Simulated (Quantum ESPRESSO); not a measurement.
# CdS (Hawleyite): phonons by level of theory

Aim: how far do the phonons of CdS (Hawleyite) hang on the functional and the potentials?

Calculated with Quantum ESPRESSO 7.5; DFT LDA, scalar-relativistic, plane waves, PseudoDojo norm-conserving pseudopotentials.

## 1. The starting structure

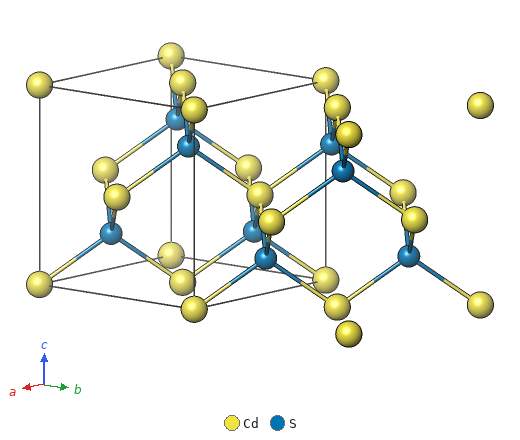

The cell as given, from a free direction (cadmium yellow, sulfur blue). 1×2×1 cells are drawn. This picture shows the conventional cell, with its axes. Bonds to atoms that aren't drawn are left out. Some periodic images of atoms are drawn too.

Coordinates:

```cif
data_structure
_symmetry_space_group_name_H-M 'P 1'
_symmetry_Int_Tables_number 1
_cell_length_a 4.1246
_cell_length_b 4.1246
_cell_length_c 4.1246
_cell_angle_alpha 60.000
_cell_angle_beta 60.000
_cell_angle_gamma 60.000
_cell_volume 49.62
loop_
_atom_site_label
_atom_site_type_symbol
_atom_site_fract_x
_atom_site_fract_y
_atom_site_fract_z
_atom_site_occupancy
Cd1 Cd 0.00000 0.00000 0.00000 1
S2 S 0.25000 0.25000 0.25000 1
```

## 2. A first look

A cheap run with smearing and empty bands tells whether the crystal has a gap, which decides between fixed occupations and smearing later on.

File probe.in:

```
 &control
    calculation='scf',
    prefix='x',
    outdir='./tmp',
    pseudo_dir='./pseudo',
    tprnfor=.true.,
    tstress=.true.,
    verbosity='high',
 /
 &system
    ibrav=0,
    nat=2,
    ntyp=2,
    ecutwfc=102.0,
    occupations='smearing',
    smearing='gaussian',
    degauss=0.01,
 /
 &electrons
    conv_thr=1.0d-07,
    mixing_beta=0.7,
    electron_maxstep=100,
 /
ATOMIC_SPECIES
 Cd    112.4140  Cd.upf
 S      32.0600  S.upf
CELL_PARAMETERS angstrom
    -2.916500000    0.000000000    2.916500000
     0.000000000    2.916500000    2.916500000
    -2.916500000    2.916500000    0.000000000
ATOMIC_POSITIONS crystal
 Cd     0.000000000   0.000000000   0.000000000
 S      0.250000000   0.250000000   0.250000000
K_POINTS automatic
 6 6 6 0 0 0
```

The run is started by

```
OMP_NUM_THREADS=1 mpirun -n 4 pw.x -nk 4 -in probe.in > probe.out
```

The program printed:

```text
[banners, grids, parts of the stress and lines that vanish by symmetry left out]
Program PWSCF v.7.5
     Message from routine setup:
     using ibrav=0 with symmetry is DISCOURAGED, use correct ibrav instead
[...]
kinetic-energy cutoff     =     102.0000  Ry
     charge density cutoff     =     408.0000  Ry
     scf convergence threshold =      1.0E-07
[...]
Exchange-correlation= SLA  PW   NOGX NOGC
                           (   1   4   0   0   0   0   0)
[...]
24 Sym. Ops. (no inversion) found
[...]
(     0          1          0      )
                  (     0          0          1      )
[...]
(  0.0000000  1.0000000  0.0000000 )
                  ( -0.0000000 -0.0000000  1.0000000 )
[...]
(     1          0         -1      )
                  (     0          0         -1      )
[...]
(  0.0000000  1.0000000  0.0000000 )
[...]
(    -1          0          1      )
                  (    -1          0          0      )
[...]
( -0.0000000 -0.0000000  1.0000000 )
                  (  0.0000000 -1.0000000 -0.0000000 )
[...]
number of k points=    16  Gaussian smearing, width (Ry)=  0.0100
[...]
End of self-consistent calculation
[...]
the Fermi energy is     7.1471 ev
!    total energy              =    -372.77644532 Ry
[...]
convergence has been achieved in   7 iterations
[...]
atom    1 type  1   force =    -0.00000000   -0.00000000   -0.00000000
     atom    2 type  2   force =    -0.00000000    0.00000000    0.00000000
[...]
Total force =     0.000000     Total SCF correction =     0.000000
[...]
total   stress  (Ry/bohr**3)                   (kbar)     P=      -24.23
[...]
XML data file, charge density, pseudopotentials, collected wavefunctions

   JOB DONE.
```

Run time: 11 s. Hardware: 4 MPI ranks of Arm Neoverse V1, shared host; 42 s of CPU time.

Numbers from this step:

```
volume per atom   : 24.81 Å³
pressure          : -2.423 GPa
gap on the k-mesh : 0.8604 eV
```

A gap of 0.86 eV opens on this mesh, so the crystal is taken as an insulator; the start stands at -2.4 GPa.

## 3. Relaxing the cell and atoms

The relaxation runs at a cutoff a fifth above that of the response, since stress converges more slowly with the basis than frequencies do. Forces and stress are brought to rest with tight thresholds.

File relax.in:

```
 &control
    calculation='vc-relax',
    prefix='x',
    outdir='./tmp',
    pseudo_dir='./pseudo',
    tprnfor=.true.,
    tstress=.true.,
    forc_conv_thr=2.0d-05,
    etot_conv_thr=1.0d-07,
    nstep=40,
 /
 &system
    ibrav=0,
    nat=2,
    ntyp=2,
    ecutwfc=122,
    occupations='fixed',
    nbnd=15,
 /
 &electrons
    conv_thr=1.0d-11,
    mixing_beta=0.7,
    electron_maxstep=100,
 /
 &ions
 /
 &cell
    press_conv_thr=0.2,
 /
ATOMIC_SPECIES
 Cd    112.4140  Cd.upf
 S      32.0600  S.upf
CELL_PARAMETERS angstrom
    -2.916500000    0.000000000    2.916500000
     0.000000000    2.916500000    2.916500000
    -2.916500000    2.916500000    0.000000000
ATOMIC_POSITIONS crystal
 Cd     0.000000000   0.000000000   0.000000000
 S      0.250000000   0.250000000   0.250000000
K_POINTS automatic
 8 8 8 0 0 0
```

The run is started by

```
OMP_NUM_THREADS=1 mpirun -n 4 pw.x -nk 4 -in relax.in > relax.out
```

The program printed:

```text
[banners, grids, parts of the stress and lines that vanish by symmetry left out]
[banner, memory and clock lines left out]
Program PWSCF v.7.5

[...]
kinetic-energy cutoff     =     122.0000  Ry
     charge density cutoff     =     488.0000  Ry
     scf convergence threshold =      1.0E-11
[...]
energy convergence thresh.=      1.0E-07
     force convergence thresh. =      2.0E-05
     press convergence thresh. =      2.0E-01
     Exchange-correlation= SLA  PW   NOGX NOGC
                           (   1   4   0   0   0   0   0)
[...]
24 Sym. Ops. (no inversion) found
[...]
number of k points=    29
[...]
End of self-consistent calculation
[...]
highest occupied, lowest unoccupied level (ev):     6.7030    7.5651
!    total energy              =    -372.77671893 Ry
[...]
convergence has been achieved in  10 iterations
[...]
atom    1 type  1   force =    -0.00000000    0.00000000    0.00000000
     atom    2 type  2   force =    -0.00000000   -0.00000000    0.00000000
     Total force =     0.000000     Total SCF correction =     0.000000
[...]
total   stress  (Ry/bohr**3)                   (kbar)     P=      -23.63
[...]
number of bfgs steps    =   0
[...]
CELL_PARAMETERS (angstrom)
[...]
ATOMIC_POSITIONS (crystal)
Cd               0.0000000000        0.0000000000        0.0000000000
S                0.2500000000        0.2500000000        0.2500000000
[...]
New effective cutoffs (rho, wfc):  490.99  122.97
[...]
End of self-consistent calculation
[...]
highest occupied, lowest unoccupied level (ev):     6.8766    7.7643
!    total energy              =    -372.77726920 Ry
[...]
convergence has been achieved in   7 iterations
[...]
atom    1 type  1   force =    -0.00000000   -0.00000000   -0.00000000
     atom    2 type  2   force =     0.00000000    0.00000000   -0.00000000
     Total force =     0.000000     Total SCF correction =     0.000000
[...]
total   stress  (Ry/bohr**3)                   (kbar)     P=      -16.57
[...]
number of bfgs steps    =   1
[...]
CELL_PARAMETERS (angstrom)
[...]
ATOMIC_POSITIONS (crystal)
Cd              -0.0000000000       -0.0000000000        0.0000000000
S                0.2500000000        0.2500000000        0.2500000000
[...]
New effective cutoffs (rho, wfc):  496.99  124.47
[...]
End of self-consistent calculation
[...]
highest occupied, lowest unoccupied level (ev):     7.1433    8.0693
!    total energy              =    -372.77771330 Ry
[...]
convergence has been achieved in   8 iterations
[...]
atom    1 type  1   force =     0.00000000    0.00000000    0.00000000
     atom    2 type  2   force =    -0.00000000   -0.00000000   -0.00000000
     Total force =     0.000000     Total SCF correction =     0.000000
[...]
total   stress  (Ry/bohr**3)                   (kbar)     P=       -5.13
[...]
number of bfgs steps    =   2
[...]
CELL_PARAMETERS (angstrom)
[...]
ATOMIC_POSITIONS (crystal)
[...]
New effective cutoffs (rho, wfc):  499.66  125.14
[...]
End of self-consistent calculation
[...]
highest occupied, lowest unoccupied level (ev):     7.2632    8.2059
!    total energy              =    -372.77775681 Ry
[...]
convergence has been achieved in   8 iterations
[...]
atom    1 type  1   force =    -0.00000000   -0.00000000    0.00000000
     atom    2 type  2   force =     0.00000000    0.00000000   -0.00000000
     Total force =     0.000000     Total SCF correction =     0.000000
[...]
total   stress  (Ry/bohr**3)                   (kbar)     P=        0.25
[...]
number of bfgs steps    =   3
[...]
CELL_PARAMETERS (angstrom)
[...]
ATOMIC_POSITIONS (crystal)
[...]
New effective cutoffs (rho, wfc):  499.54  125.11
[...]
End of self-consistent calculation
[...]
highest occupied, lowest unoccupied level (ev):     7.2576    8.1995
!    total energy              =    -372.77775691 Ry
[...]
convergence has been achieved in   6 iterations
[...]
atom    1 type  1   force =     0.00000000   -0.00000000    0.00000000
     atom    2 type  2   force =    -0.00000000   -0.00000000    0.00000000
     Total force =     0.000000     Total SCF correction =     0.000000
[...]
total   stress  (Ry/bohr**3)                   (kbar)     P=       -0.00
[...]
number of bfgs steps    =   4
[...]
small trust_radius: resetting bfgs history
[...]
CELL_PARAMETERS (angstrom)
[...]
ATOMIC_POSITIONS (crystal)
[...]
New effective cutoffs (rho, wfc):  499.54  125.11
[...]
End of self-consistent calculation
[...]
highest occupied, lowest unoccupied level (ev):     7.2576    8.1995
!    total energy              =    -372.77775691 Ry
[...]
convergence has been achieved in   1 iterations
[...]
atom    1 type  1   force =    -0.00000000   -0.00000000    0.00000000
     atom    2 type  2   force =    -0.00000000    0.00000000   -0.00000000
     Total force =     0.000000     Total SCF correction =     0.000000
[...]
total   stress  (Ry/bohr**3)                   (kbar)     P=       -0.00
[...]
bfgs converged in   6 scf cycles and   5 bfgs steps
[...]
End of BFGS Geometry Optimization
     Final enthalpy           =    -372.7777569089 Ry
     File ./tmp/x.bfgs deleted, as requested
[...]
CELL_PARAMETERS (angstrom)
[...]
ATOMIC_POSITIONS (crystal)
Cd              -0.0000000000       -0.0000000000        0.0000000000
S                0.2500000000        0.2500000000        0.2500000000
[...]
Final scf calculation at the relaxed structure.
[...]
kinetic-energy cutoff     =     122.0000  Ry
     charge density cutoff     =     488.0000  Ry
     scf convergence threshold =      1.0E-13
[...]
press convergence thresh. =      2.0E-01
     Exchange-correlation= SLA  PW   NOGX NOGC
                           (   1   4   0   0   0   0   0)
[...]
24 Sym. Ops. (no inversion) found
[...]
number of k points=    29
[...]
End of self-consistent calculation
[...]
highest occupied, lowest unoccupied level (ev):     7.2576    8.1995
!    total energy              =    -372.77775245 Ry
[...]
convergence has been achieved in  11 iterations
[...]
atom    1 type  1   force =    -0.00000000   -0.00000000    0.00000000
     atom    2 type  2   force =     0.00000000    0.00000000   -0.00000000
     Total force =     0.000000     Total SCF correction =     0.000000
[...]
total   stress  (Ry/bohr**3)                   (kbar)     P=       -0.01
[...]
XML data file, charge density, pseudopotentials, collected wavefunctions
```

Run time: 1.9 min. Hardware: 4 MPI ranks.

Step by step:

```
step  energy less that of the first step (eV)  largest force (eV/Å)  pressure (GPa)  volume (Å³)
   1                                   0.0000                0.0000           -2.36        49.62
   2                                  -0.0075                0.0000           -1.66        49.02
   3                                  -0.0135                0.0000           -0.51        48.14
   4                                  -0.0141                0.0000            0.03        47.75
   5                                  -0.0141                0.0000            0.00        47.77
   6                                  -0.0141                0.0000            0.00        47.77
   7                                  -0.0141                0.0000            0.00        47.77
```

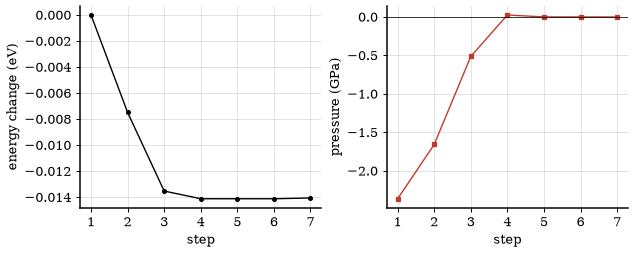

Energy and pressure along the relaxation.

| conventional cell, symmetrised | before | after | change |
| --- | --- | --- | --- |
| a (Å) | 5.833 | 5.760 | -1.3 % |
| b (Å) | 5.833 | 5.760 | -1.3 % |
| c (Å) | 5.833 | 5.760 | -1.3 % |
| volume (Å³/atom) | 24.81 | 23.88 | -3.7 % |

The relaxed structure:

```
Cd S
1.0
    -2.87984    0.00000    2.87984
     0.00000    2.87984    2.87984
    -2.87984    2.87984    0.00000
Cd S
1 1
Direct
  0.00000 0.00000 0.00000
  0.25000 0.25000 0.25000
```

The last row of the table of steps is pw.x's closing run on a basis chosen anew for the final cell, so its energy can jump.

This step gave:

```
volume per atom   : 23.88 Å³
pressure          : -0.001 GPa
gap on the k-mesh : 0.9419 eV
```

The volume changes by -3.7 % from the cell with which this run began.

## 4. Self-consistent run for the response

The response is built on this ground state, so it is converged far tighter than an energy would need. With a gap, occupations are fixed, which also allows the response to an electric field.

File scf.in:

```
 &control
    calculation='scf',
    prefix='x',
    outdir='./tmp',
    pseudo_dir='./pseudo',
    tprnfor=.true.,
    tstress=.true.,
 /
 &system
    ibrav=0,
    nat=2,
    ntyp=2,
    ecutwfc=102.0,
    occupations='fixed',
    nbnd=15,
 /
 &electrons
    conv_thr=1.0d-12,
    mixing_beta=0.7,
    electron_maxstep=100,
 /
ATOMIC_SPECIES
 Cd    112.4140  Cd.upf
 S      32.0600  S.upf
CELL_PARAMETERS angstrom
    -2.879839326    0.000000000    2.879839326
     0.000000000    2.879839326    2.879839326
    -2.879839326    2.879839326    0.000000000
ATOMIC_POSITIONS crystal
 Cd     0.000000000   0.000000000   0.000000000
 S      0.250000000   0.250000000   0.250000000
K_POINTS automatic
 8 8 8 0 0 0
```

The run is started by

```
OMP_NUM_THREADS=1 mpirun -n 4 pw.x -nk 4 -in scf.in > scf.out
```

The program printed:

```text
[banners, grids, parts of the stress and lines that vanish by symmetry left out]
[banner, memory and clock lines left out]
Program PWSCF v.7.5

[...]
kinetic-energy cutoff     =     102.0000  Ry
     charge density cutoff     =     408.0000  Ry
     scf convergence threshold =      1.0E-12
[...]
Exchange-correlation= SLA  PW   NOGX NOGC
                           (   1   4   0   0   0   0   0)
[...]
24 Sym. Ops. (no inversion) found
[...]
number of k points=    29
[...]
End of self-consistent calculation
[...]
highest occupied, lowest unoccupied level (ev):     7.2576    8.1995
!    total energy              =    -372.77768875 Ry
[...]
convergence has been achieved in  11 iterations
[...]
atom    1 type  1   force =    -0.00000000   -0.00000000   -0.00000000
     atom    2 type  2   force =    -0.00000000   -0.00000000    0.00000000
     Total force =     0.000000     Total SCF correction =     0.000000
[...]
total   stress  (Ry/bohr**3)                   (kbar)     P=       -0.46
[...]
XML data file, charge density, pseudopotentials, collected wavefunctions
```

It took 17 s on 4 MPI ranks; 69 s of CPU time.

This step gave:

```
pressure : -0.04600 GPa
```

The cell stands at -0.046 GPa, close enough for phonons.

(Part 1 of 7 ends here.)

[Host names and launcher messages were left out of these logs when they were recorded.]

[Logs are printed without paths, hosts, clocks, repeated set-up lines and the standing remarks that a program may print on its own settings, such as how far it seeks lower states.]

[Hosts, paths, dates, database ids (printed as entryN), source tags and the programs' standing remarks are cut or masked in the printed files.]
